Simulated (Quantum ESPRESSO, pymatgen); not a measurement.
# Lattice constants of Si: measured and computed

Silicon (space group Fd3̄m, No. 227), a = 5.431 Å, as measured (doi:10.1107/S0021889875010965). The cell and the atoms were relaxed at zero pressure with seven functionals in Quantum ESPRESSO.

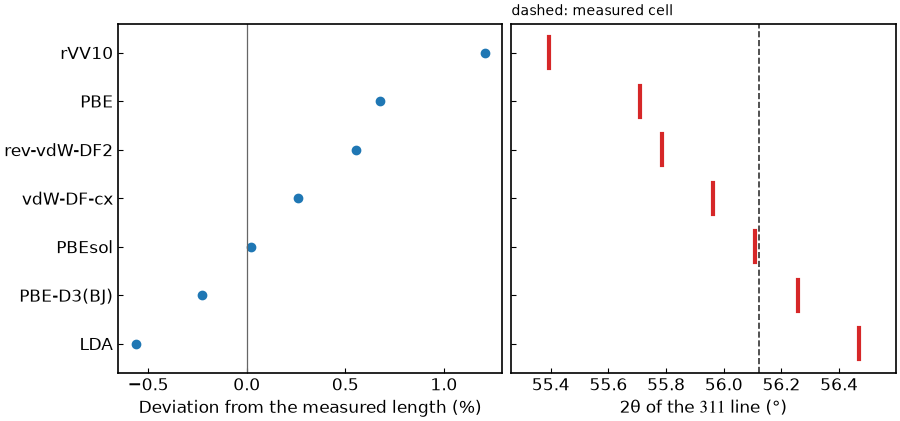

PBEsol comes closest to the measured volume (+0.1 %); LDA gives the smallest cell (−1.7 %) and rVV10 the largest (+3.7 %). LDA, PBEsol and PBE follow in their usual order: LDA binds most strongly, PBE least. The dispersion correction in PBE-D3(BJ) makes the cell's volume 2.7 % smaller than with PBE alone. In a powder pattern that matters: with Cu Kα₁ radiation (1.5406 Å) the (311) line stands at 56.12° for the measured cell and between 55.39° and 56.47° for the computed ones, a smaller cell giving the larger angle. The computed cells leave out thermal expansion and zero-point motion, which usually make a real cell slightly larger; it was measured at 298.15 K.

| functional | a (Å) | volume (%) |
| --- | --- | --- |
| measured | 5.431 |  |
| LDA | 5.400 | −1.7 |
| PBE-D3(BJ) | 5.419 | −0.7 |
| PBEsol | 5.432 | +0.1 |
| vdW-DF-cx | 5.445 | +0.8 |
| rev-vdW-DF2 | 5.461 | +1.7 |
| PBE | 5.468 | +2.0 |
| rVV10 | 5.497 | +3.7 |

Measured cost of the runs behind these results (Si), on shared hosts:

| program | run | level | atoms | k-mesh | cutoff | hardware | wall time |
| --- | --- | --- | --- | --- | --- | --- | --- |
| pymatgen | X-ray powder pattern | – | – | – | – | 4 threads of Arm Neoverse V2 | 1.7 s |
| Quantum ESPRESSO's pw.x | cell relaxation | PBE | 2 | 11×11×11 | 544.2 eV | 4 MPI ranks of Arm Neoverse V2 | 8.1 s |
| Quantum ESPRESSO's pw.x | cell relaxation | PBEsol | 2 | 11×11×11 | 544.2 eV | 4 MPI ranks of Arm Neoverse V2 | 6.3 s |
| Quantum ESPRESSO's pw.x | cell relaxation | LDA | 2 | 11×11×11 | 544.2 eV | 4 MPI ranks of Arm Neoverse V2 | 7.5 s |
| Quantum ESPRESSO's pw.x | cell relaxation | PBE-D3(BJ) | 2 | 11×11×11 | 544.2 eV | 4 MPI ranks of Arm Neoverse V2 | 6.7 s |
| Quantum ESPRESSO's pw.x | cell relaxation | vdW-DF-cx | 2 | 11×11×11 | 544.2 eV | 4 MPI ranks of Arm Neoverse V2 | 24 s |
| Quantum ESPRESSO's pw.x | cell relaxation | rVV10 | 2 | 11×11×11 | 544.2 eV | 4 MPI ranks of Arm Neoverse V2 | 14 s |
| Quantum ESPRESSO's pw.x | cell relaxation | rev-vdW-DF2 | 2 | 11×11×11 | 544.2 eV | 4 MPI ranks of Arm Neoverse V2 | 25 s |

[This study's Quantum ESPRESSO runs used version 7.5.]
